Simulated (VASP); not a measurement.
# Lattice of CuO (Tenorite) across functionals and dispersion corrections, part 2 of 4

Which functional gives the lattice of CuO (Tenorite) as experiment finds it, and is a dearer one worth its cost? LASPH is on for some levels and off for others; the table marks which. The start is a cell from a database of measured crystal structures.

VASP 6.6.1, plane waves and PAW; the level of theory is named at each step.

Still holding for the runs below: This run has no spin polarisation, although Cu can carry a moment. The k-mesh is coarse for a metal. Oxides and halides of Cu are often magnetic insulators, and a metal at this level, without U or exact exchange, may be an artefact.

So far. Step 2 (Relaxation with LDA): It ends with a largest force of 0.006 eV/Å and a pressure of -0.05 GPa. The volume lies +1.5 % from that of the database's start. Against its usual tendency, LDA gives a cell larger than the listed one.

**3. Relaxation with PBEsol**

This step: PBEsol, no spin polarisation; plane waves and PAW (Cu, O) (VASP 6.6.1).

PBEsol restores the gradient expansion of exchange and is tuned for the cells of solids.

Contents of INCAR:

```
SYSTEM = CuO
PREC = Accurate
ENCUT = 560
EDIFF = 1E-06
NELM = 100
ISMEAR = -1
SIGMA = 0.05
LREAL = .FALSE.
ALGO = Normal
GGA = PS
NBANDS = 23
LORBIT = 11
LWAVE = .FALSE.
LCHARG = .FALSE.
KPAR = 4
IBRION = 2
NSW = 60
ISIF = 3
EDIFFG = -0.01
```

Contents of POSCAR:

```
CuO
1.0
    2.3418500000     -1.7113000000      0.0000000000
    2.3418500000      1.7113000000      0.0000000000
   -0.8500274268      0.0000000000      5.0578693947
Cu O
2 2
Direct
    0.0000000000      0.5000000000      0.0000000000
    0.5000000000      0.0000000000      0.5000000000
    0.5816000000      0.4184000000      0.2500000000
    0.4184000000      0.5816000000      0.7500000000
```

Contents of KPOINTS:

```
Automatic mesh
0
Gamma
8 8 5
0 0 0
```

The projector-augmented-wave data sets are Cu and O (PBE family, release 64).

Command:

```console
mpirun -np 4 vasp_std
```

Numbers of over 12 decimals in the logs are rounded to 6 here.

The log of the run:

```text
[banner, memory and clock lines left out]
running    4 mpi-ranks, on    1 nodes
 distrk:  each k-point on    1 cores,    4 groups
 distr:  one band on    1 cores,    1 groups

 POSCAR found type information on POSCAR CuO
 POSCAR found :  2 types and       4 ions
 [... a notice as in an earlier step ...]

 LDA part: xc-table for (Slater+PW92), standard interpolation
 POSCAR, INCAR and KPOINTS ok, starting setup
 FFT: planning ... GRIDC
 FFT: planning ... GRID_SOFT
 FFT: planning ... GRID
 WAVECAR not read
 entering main loop
       N       E                     dE             d eps       ncg     rms          rms(c)
DAV:   1     0.302452808656E+03    0.30245E+03   -0.17630E+04  4518   0.249E+03
DAV:   2     0.121014312610E+02   -0.29035E+03   -0.27091E+03  4383   0.428E+02
DAV:   3    -0.260274337968E+02   -0.38129E+02   -0.36066E+02  5670   0.172E+02
DAV:   4    -0.273004182686E+02   -0.12730E+01   -0.12688E+01  5083   0.333E+01
DAV:   5    -0.273215702604E+02   -0.21152E-01   -0.21148E-01  5557   0.377E+00    0.174E+01
DAV:   6    -0.249781780801E+02    0.23434E+01   -0.44398E+01  6226   0.170E+02    0.135E+01
DAV:   7    -0.212514099042E+02    0.37268E+01   -0.10957E+01  5093   0.126E+02    0.266E+00
DAV:   8    -0.213891040277E+02   -0.13769E+00   -0.19800E+00  4551   0.100E+01    0.167E+00
DAV:   9    -0.213475602542E+02    0.41544E-01   -0.76191E-02  7146   0.691E+00    0.454E-01
DAV:  10    -0.213441950431E+02    0.33652E-02   -0.14256E-02  6067   0.162E+00    0.357E-01
DAV:  11    -0.213428951670E+02    0.12999E-02   -0.72657E-03  6609   0.812E-01    0.548E-02
DAV:  12    -0.213429249988E+02   -0.29832E-04   -0.42633E-04  6145   0.267E-01    0.410E-02
DAV:  13    -0.213429310532E+02   -0.60544E-05   -0.39529E-05  6615   0.811E-02    0.499E-03
DAV:  14    -0.213429307830E+02    0.27014E-06   -0.30051E-06  4370   0.187E-02
   1 F= -.21342931E+02 E0= -.21334159E+02  d E =-.213429E+02
 curvature:   0.00 expect dE= 0.000E+00 dE for cont linesearch  0.000E+00
 trial: gam= 0.00000 g(F)=  0.989E-02 g(S)=  0.157E-01 ort = 0.000E+00 (trialstep = 0.100E+01)
 search vector abs. value=  0.256E-01
 bond charge predicted
       N       E                     dE             d eps       ncg     rms          rms(c)
DAV:   1    -0.215035079137E+02   -0.16058E+00   -0.58088E+00  6233   0.361E+01    0.313E+00
DAV:   2    -0.213991619257E+02    0.10435E+00   -0.89068E-01  5672   0.265E+01    0.127E+00
DAV:   3    -0.213651855869E+02    0.33976E-01   -0.14668E-01  6042   0.150E+01    0.807E-01
DAV:   4    -0.213571552523E+02    0.80303E-02   -0.19571E-02  6781   0.356E+00    0.324E-01
DAV:   5    -0.213554055113E+02    0.17497E-02   -0.59088E-03  6964   0.134E+00    0.123E-01
DAV:   6    -0.213551364833E+02    0.26903E-03   -0.84864E-04  6644   0.406E-01    0.270E-02
DAV:   7    -0.213551426487E+02   -0.61654E-05   -0.14429E-04  4818   0.109E-01    0.102E-02
DAV:   8    -0.213551420426E+02    0.60615E-06   -0.40390E-06  4713   0.259E-02
   2 F= -.21355142E+02 E0= -.21346544E+02  d E =-.122113E-01
[... from here on, the cycles between the ionic steps are left out ...]
   3 F= -.21355193E+02 E0= -.21346585E+02  d E =-.122623E-01
   4 F= -.21366310E+02 E0= -.21357766E+02  d E =-.111167E-01
   5 F= -.21376393E+02 E0= -.21367944E+02  d E =-.212003E-01
   6 F= -.21388043E+02 E0= -.21379560E+02  d E =-.116501E-01
   7 F= -.21411656E+02 E0= -.21402646E+02  d E =-.352631E-01
   8 F= -.21415383E+02 E0= -.21406750E+02  d E =-.389894E-01
   9 F= -.21420649E+02 E0= -.21411507E+02  d E =-.442555E-01
  10 F= -.21429631E+02 E0= -.21420579E+02  d E =-.898205E-02
  11 F= -.21440157E+02 E0= -.21431416E+02  d E =-.195084E-01
  12 F= -.21440571E+02 E0= -.21431909E+02  d E =-.199221E-01
  13 F= -.21445765E+02 E0= -.21437117E+02  d E =-.519353E-02
  14 F= -.21453074E+02 E0= -.21444372E+02  d E =-.125034E-01
  15 F= -.21453920E+02 E0= -.21445174E+02  d E =-.845691E-03
  16 F= -.21454592E+02 E0= -.21445787E+02  d E =-.151724E-02
  17 F= -.21454434E+02 E0= -.21445510E+02  d E =-.135923E-02
  18 F= -.21454767E+02 E0= -.21445914E+02  d E =-.169278E-02
  19 F= -.21455337E+02 E0= -.21446453E+02  d E =-.569634E-03
  20 F= -.21456162E+02 E0= -.21447186E+02  d E =-.139520E-02
  21 F= -.21456733E+02 E0= -.21447751E+02  d E =-.570845E-03
  22 F= -.21458195E+02 E0= -.21449198E+02  d E =-.203216E-02
  23 F= -.21460011E+02 E0= -.21450990E+02  d E =-.384872E-02
  24 F= -.21459517E+02 E0= -.21450440E+02  d E =-.335468E-02
  25 F= -.21460427E+02 E0= -.21451391E+02  d E =-.426507E-02
  26 F= -.21460464E+02 E0= -.21451416E+02  d E =-.360629E-04
  27 F= -.21460623E+02 E0= -.21451580E+02  d E =-.195892E-03
  28 F= -.21460755E+02 E0= -.21451725E+02  d E =-.131216E-03
  29 F= -.21460766E+02 E0= -.21451734E+02  d E =-.142563E-03
  30 F= -.21460766E+02 E0= -.21451733E+02  d E =-.142441E-03
  31 F= -.21460837E+02 E0= -.21451812E+02  d E =-.710315E-04
  32 F= -.21460866E+02 E0= -.21451848E+02  d E =-.998491E-04
  33 F= -.21460920E+02 E0= -.21451908E+02  d E =-.542291E-04
  34 F= -.21461046E+02 E0= -.21452048E+02  d E =-.180489E-03
  35 F= -.21461138E+02 E0= -.21452166E+02  d E =-.271970E-03
  36 F= -.21461183E+02 E0= -.21452210E+02  d E =-.452850E-04
 trial-energy change:   -0.000045  1 .order   -0.000044   -0.000051   -0.000036
 step:   2.0171(harm=  2.0171)  dis= 0.00287  next Energy=   -21.461223 (dE=-0.850E-04)
 bond charge predicted
       N       E                     dE             d eps       ncg     rms          rms(c)
DAV:   1    -0.214626495872E+02   -0.14666E-02   -0.10362E-01  4764   0.301E+00    0.304E-01
DAV:   2    -0.214617069658E+02    0.94262E-03   -0.41849E-03  6268   0.156E+00    0.164E-01
DAV:   3    -0.214613828309E+02    0.32413E-03   -0.90199E-04  6002   0.108E+00    0.106E-01
DAV:   4    -0.214611925294E+02    0.19030E-03   -0.33106E-04  6098   0.598E-01    0.148E-02
DAV:   5    -0.214611949404E+02   -0.24111E-05   -0.74650E-05  4867   0.851E-02    0.718E-03
DAV:   6    -0.214611944507E+02    0.48973E-06   -0.88821E-07  3247   0.218E-02
  37 F= -.21461194E+02 E0= -.21452219E+02  d E =-.568453E-04
 curvature:  -4.82 expect dE=-0.489E-04 dE for cont linesearch -0.111E-04
 trial: gam= 0.00000 g(F)=  0.213E-05 g(S)=  0.801E-05 ort =-0.304E-04 (trialstep = 0.891E+00)
 search vector abs. value=  0.101E-04
 reached required accuracy - stopping structural energy minimisation
```

The job ended after 2.9 min (4 MPI ranks of Intel Xeon 6975P-C (Granite Rapids), shared host; peak memory 0.88 GiB; 12 min of CPU time).

From OUTCAR (step 3):

```text
 Found     93 irreducible k-points:

   NELECT =      34.0000    total number of electrons

 E-fermi :   5.1876

 k-point     1 :       0.0000    0.0000    0.0000
  band No.  band energies     occupation
    ...
     12       2.6790      2.00000
     13       2.7394      2.00000
     14       2.7447      2.00000
     15       2.8196      2.00000
     16       3.2354      2.00000
     17       5.8085      0.00001
     18       5.9966      0.00000
     19       6.6751      0.00000
     20      11.2613      0.00000
     21      12.6227      0.00000
    ...

 k-point     2 :       0.1250   -0.0000    0.0000
  band No.  band energies     occupation
    ...
     12       2.7034      2.00000
     13       2.7263      2.00000
     14       2.9364      2.00000
     15       2.9623      2.00000
     16       3.2780      2.00000
     17       5.6231      0.00033
     18       5.9019      0.00000
     19       7.1853      0.00000
     20      11.8407      0.00000
     21      12.1637      0.00000
    ...

  Total        0.0043796     -0.0020871     -0.0127446      0.0000000      0.0000000     -0.0154690
  in kB        0.1647027     -0.0784898     -0.4792846      0.0000000      0.0000000     -0.5817399
  external PRESSURE =      -0.1310239 kB  Pullay stress =       0.0000000 kB

  energy-cutoff  :      560.00
  volume of cell :       42.60
      direct lattice vectors                 reciprocal lattice vectors
     2.115735969 -1.964388472  0.157353341     0.234903570 -0.254532139  0.019103933
     2.115735969  1.964388472  0.157353341     0.234903570  0.254532139  0.019103933
    -0.414322186  0.000000000  5.094540544    -0.014510773  0.000000000  0.195108441

 POSITION                                       TOTAL-FORCE (eV/Angst)
 -----------------------------------------------------------------------------------
      1.05787      0.98219      0.07868        -0.000000      0.000000      0.000000
      0.85071     -0.98219      2.62595        -0.000000      0.000000      0.000000
      2.01216     -0.00887      1.43099         0.000000      0.004699     -0.000000
      1.80499      0.00887      3.97826         0.000000     -0.004699      0.000000
 -----------------------------------------------------------------------------------
    total drift:                                0.000000     -0.000000     -0.000000

  FREE ENERGIE OF THE ION-ELECTRON SYSTEM (eV)
  ---------------------------------------------------
  free  energy   TOTEN  =       -21.4611944507 eV

  energy  without entropy=      -21.4432434055  energy(sigma->0) =      -21.45221893

 total charge
# of ion       s       p       d       tot
------------------------------------------
    1        0.408   0.422   9.129   9.959
    2        0.408   0.422   9.129   9.959
    3        1.574   3.377   0.000   4.951
    4        1.574   3.377   0.000   4.951
--------------------------------------------------
tot          3.964   7.598  18.258  29.820

[... 9 parts as in an earlier step ...]

[... 5 further parts left out ...]
```

CONTCAR:

```
CuO
   1.00000000000000
     2.1157359692118525   -1.9643884720818463    0.1573533410151027
     2.1157359692118525    1.9643884720818463    0.1573533410151027
    -0.4143221856642806    0.0000000000000000    5.0945405441750546
  Cu              O
     2     2
Direct
     0.0000000000000000    0.5000000000000000    0.0000000000000000
     0.5000000000000000    0.0000000000000000    0.5000000000000000
     0.5022588443305024    0.4977411556694976    0.2500000000000000
     0.4977411556694976    0.5022588443305024    0.7500000000000000
```

LASPH is off, so gradient terms of the non-spherical density inside the spheres are left out; for open d or f shells this can shift gaps and moments. The PAW data sets were made with PBE, which is usual practice but a small mismatch for other functionals.

Relaxation path (22 of 37):

```tsv
step	energy less that of the first step (eV)	largest force (eV/Å)	pressure (GPa)	volume (Å³)
1	0.0000	0.3202	-1.97	40.54
3	-0.0123	0.1755	1.86	39.86
4	-0.0234	0.1050	1.33	40.17
6	-0.0451	0.0036	-0.25	41.11
8	-0.0725	0.2188	-5.05	43.83
10	-0.0867	0.1341	-2.12	42.63
11	-0.0972	0.1217	0.43	42.27
13	-0.1028	0.1033	0.85	42.29
15	-0.1110	0.0364	0.10	42.49
16	-0.1117	0.0305	0.51	42.38
18	-0.1118	0.0262	0.75	42.28
20	-0.1132	0.0365	-0.19	42.46
22	-0.1153	0.0328	0.01	42.48
23	-0.1171	0.0357	0.13	42.48
25	-0.1175	0.0352	0.27	42.49
27	-0.1177	0.0232	-0.19	42.60
28	-0.1178	0.0089	-0.03	42.57
30	-0.1178	0.0016	0.07	42.58
32	-0.1179	0.0091	-0.23	42.64
34	-0.1181	0.0079	-0.13	42.61
35	-0.1182	0.0069	0.10	42.56
37	-0.1183	0.0047	-0.01	42.60
```

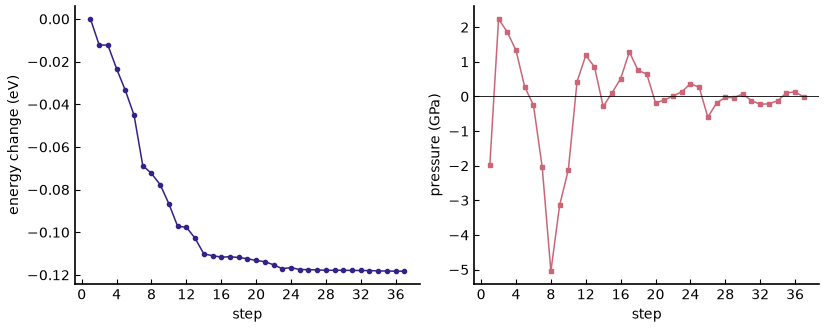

Energy and pressure along the relaxation.

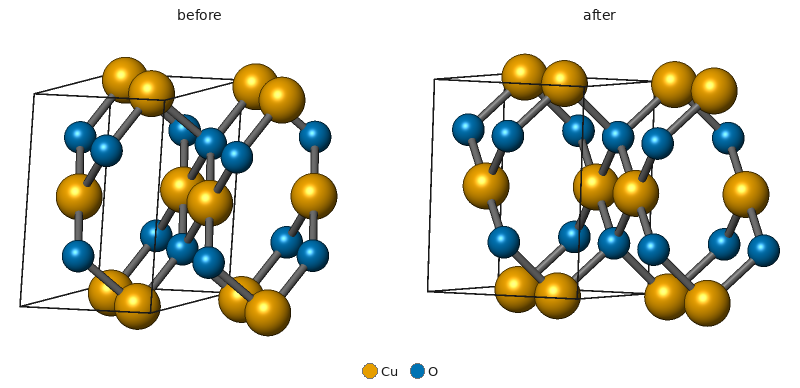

Before and after, at one scale.

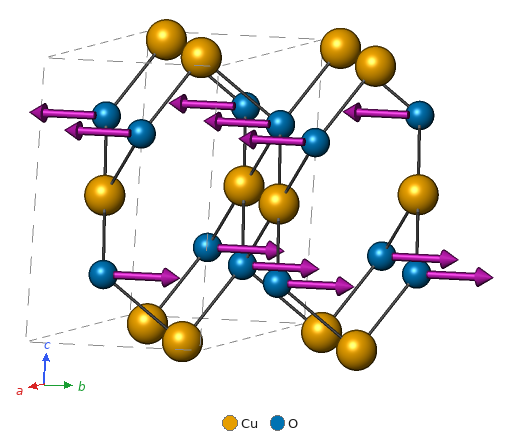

Displacements in the relaxation, exaggerated, measured against the changing cell; the longest in the cell stands for 0.31 Å. 1×2×1 conventional cells are drawn. Some periodic images of atoms are drawn too.

```tsv
cell as run	before	after	change
a (Å)	2.900	2.891	-0.3 %
b (Å)	2.900	2.891	-0.3 %
c (Å)	5.129	5.111	-0.3 %
α (°)	97.69	90.29	-7.6 %
β (°)	97.69	90.29	-7.6 %
γ (°)	72.31	85.59	+18.4 %
volume (Å³/atom)	10.13	10.65	+5.1 %
```

The atoms that moved most (Å, as changes of fractional coordinates times the final cell):

```tsv
atom	dx	dy	dz	length
O4	0.000	-0.312	0.000	0.312
O3	0.000	0.312	0.000	0.312
```

Final coordinates:

```xyz
4
Lattice="2.1157 -1.9644 0.1574 2.1157 1.9644 0.1574 -0.4143 0.0000 5.0945" Properties=species:S:1:pos:R:3 pbc="T T T"
Cu    1.0579    0.9822    0.0787
Cu    0.8507   -0.9822    2.6259
O     2.0122   -0.0089    1.4310
O     1.8050    0.0089    3.9783
```

This step gave:

| Item | Value |
| --- | --- |
| free energy (TOTEN) | -21.46 eV |
| energy at zero smearing | -21.45 eV |
| Fermi energy | 5.188 eV |
| pressure | -0.01310 GPa |
| SCF cycles over all ionic steps | 271 |

It ends at 10.65 Å³/atom, +5.1 % from the start, with -0.01 GPa left.

**4. Relaxation with PBE**

This step: PBE, no spin polarisation; plane waves and PAW (Cu, O) (VASP 6.6.1).

PBE, the usual starting point, adds the gradient of the density.

Edit INCAR of step 3 so:

```diff
@@ -9,3 +9,3 @@
 ALGO = Normal
-GGA = PS
+GGA = PE
 NBANDS = 23
```

POSCAR is that of step 3.

KPOINTS is that of step 3.

Command:

```console
mpirun -np 4 vasp_std
```

The log of the run:

```text
[banner, memory and clock lines left out]
running    4 mpi-ranks, on    1 nodes
[...]
LDA part: xc-table for (Slater+PW92), standard interpolation
 POSCAR, INCAR and KPOINTS ok, starting setup
[...]
entering main loop
       N       E                     dE             d eps       ncg     rms          rms(c)
DAV:   1     0.306036472006E+03    0.30604E+03   -0.17680E+04  4518   0.249E+03
DAV:   2     0.142124039477E+02   -0.29182E+03   -0.27209E+03  4383   0.430E+02
DAV:   3    -0.243755673928E+02   -0.38588E+02   -0.36526E+02  5706   0.174E+02
DAV:   4    -0.256334216663E+02   -0.12579E+01   -0.12542E+01  5034   0.331E+01
[...]
DAV:  13    -0.195161294452E+02   -0.32819E-04   -0.38883E-05  6311   0.656E-02    0.790E-03
DAV:  14    -0.195161282000E+02    0.12451E-05   -0.59267E-07  3708   0.361E-02    0.383E-03
DAV:  15    -0.195161282220E+02   -0.21992E-07   -0.17883E-06  3164   0.138E-02
   1 F= -.19516128E+02 E0= -.19507369E+02  d E =-.195161E+02
[... from here on, the cycles between the ionic steps are left out ...]
   2 F= -.19546258E+02 E0= -.19537332E+02  d E =-.301300E-01
   3 F= -.19552279E+02 E0= -.19543415E+02  d E =-.361512E-01
   5 F= -.19595038E+02 E0= -.19586479E+02  d E =-.427585E-01
   7 F= -.19598571E+02 E0= -.19590098E+02  d E =-.462919E-01
   9 F= -.19636298E+02 E0= -.19627270E+02  d E =-.377268E-01
  11 F= -.19647212E+02 E0= -.19638232E+02  d E =-.486409E-01
  13 F= -.19678903E+02 E0= -.19670217E+02  d E =-.316903E-01
  15 F= -.19681228E+02 E0= -.19672628E+02  d E =-.340156E-01
  17 F= -.19689198E+02 E0= -.19680393E+02  d E =-.797024E-02
  19 F= -.19690551E+02 E0= -.19681699E+02  d E =-.134112E-02
  21 F= -.19691607E+02 E0= -.19682649E+02  d E =-.239686E-02
  23 F= -.19693107E+02 E0= -.19684062E+02  d E =-.149969E-02
  25 F= -.19693207E+02 E0= -.19684136E+02  d E =-.159972E-02
  27 F= -.19695713E+02 E0= -.19686625E+02  d E =-.250604E-02
  29 F= -.19696840E+02 E0= -.19687731E+02  d E =-.363334E-02
  31 F= -.19696890E+02 E0= -.19687783E+02  d E =-.493010E-04
  32 F= -.19696940E+02 E0= -.19687846E+02  d E =-.504887E-04
 trial-energy change:   -0.000050  1 .order   -0.000048   -0.000066   -0.000031
 step:   1.8032(harm=  1.8032)  dis= 0.00319  next Energy=   -19.696952 (dE=-0.621E-04)
 reached required accuracy - stopping structural energy minimisation
```

Elapsed: 2.8 min, on 4 MPI ranks; peak memory 0.88 GiB; 11 min of CPU time.

From OUTCAR (step 4):

```text
  Total       -0.0146372      0.0397041      0.0123742      0.0000000      0.0000000      0.0036991
  in kB       -0.5254806      1.4253962      0.4442402      0.0000000      0.0000000      0.1327987
  external PRESSURE =       0.4480519 kB  Pullay stress =       0.0000000 kB

 POSITION                                       TOTAL-FORCE (eV/Angst)
 -----------------------------------------------------------------------------------
      1.08533      0.99174      0.07698         0.000000      0.000000      0.000000
      3.03032      0.99174      2.80631         0.000000      0.000000      0.000000
      2.05782     -0.02073      1.44165        -0.000000      0.007751      0.000000
      1.83216      0.02073      4.01702        -0.000000     -0.007751     -0.000000
 -----------------------------------------------------------------------------------
    total drift:                                0.000000      0.000000     -0.000000

  FREE ENERGIE OF THE ION-ELECTRON SYSTEM (eV)
  ---------------------------------------------------
  free  energy   TOTEN  =       -19.6969400484 eV

  energy  without entropy=      -19.6787526179  energy(sigma->0) =      -19.68784633

[... 2 parts as in an earlier step ...]

[... 2 further parts left out ...]
[key lines of the parts left out:]
E-fermi :   4.7501
```

After so large a change of volume the plane waves of the start cell no longer fit, so the final stress carries a basis-set error.

The steps of the relaxation (22 of 32):

```tsv
step	energy less that of the first step (eV)	largest force (eV/Å)	pressure (GPa)	volume (Å³)
1	0.0000	0.2175	6.52	40.54
2	-0.0301	0.3227	-3.14	43.01
4	-0.0509	0.2399	-0.39	42.43
5	-0.0789	0.0626	0.13	42.92
7	-0.0824	0.0455	0.84	43.14
8	-0.0943	0.0239	0.19	43.48
10	-0.1264	0.0751	-5.07	46.32
11	-0.1311	0.0518	-3.10	45.30
13	-0.1628	0.0532	0.06	44.60
14	-0.1492	0.1117	4.33	43.57
16	-0.1718	0.0747	0.39	44.54
17	-0.1731	0.0819	-0.36	44.73
19	-0.1744	0.0614	-0.04	44.61
20	-0.1754	0.0305	0.43	44.45
22	-0.1766	0.0175	-0.07	44.55
23	-0.1770	0.0148	-0.36	44.64
25	-0.1771	0.0108	-0.52	44.70
26	-0.1778	0.0115	-0.55	44.69
28	-0.1807	0.0149	0.17	44.55
29	-0.1807	0.0138	0.20	44.57
31	-0.1808	0.0127	-0.11	44.63
32	-0.1808	0.0078	0.04	44.63
```

```tsv
cell as run	before	after	change
a (Å)	2.900	2.944	+1.5 %
b (Å)	2.900	2.944	+1.5 %
c (Å)	5.129	5.170	+0.8 %
α (°)	97.69	90.70	-7.2 %
β (°)	97.69	90.70	-7.2 %
γ (°)	72.31	84.70	+17.1 %
volume (Å³/atom)	10.13	11.16	+10.1 %
```

The atoms that moved most (Å, as changes of fractional coordinates times the final cell):

```tsv
atom	dx	dy	dz	length
O4	0.000	-0.303	0.000	0.303
O3	0.000	0.303	0.000	0.303
```

The relaxed structure:

```
Cu O
1.0
     2.17066   -1.98349    0.15396
     2.17066    1.98349    0.15396
    -0.45132    0.00000    5.15074
Cu O
2 2
Direct
  0.00000 0.50000 0.00000
  0.50000 0.00000 0.50000
  0.50522 0.49478 0.25000
  0.49478 0.50522 0.75000
```

It ends at 11.16 Å³/atom, +10.1 % from the start, with 0.04 GPa left.

(Continued in part 3 of 4.)

[Lines on the potential files, build, host, timing and source positions are cut from VASP's logs without a mark.]

[Logs are printed without paths, hosts, clocks, repeated set-up lines and the standing remarks that a program may print on its own settings, such as how far it seeks lower states.]

[Hosts, paths, dates, database ids (printed as entryN), source tags and the programs' standing remarks are cut or masked in the printed files.]

[A measured line is paired with the nearest computed mode of its activity, which favours agreement.]

[In band tables of VASP the shares of atoms and orbitals are scaled to a sum of 1 inside the atoms' spheres.]
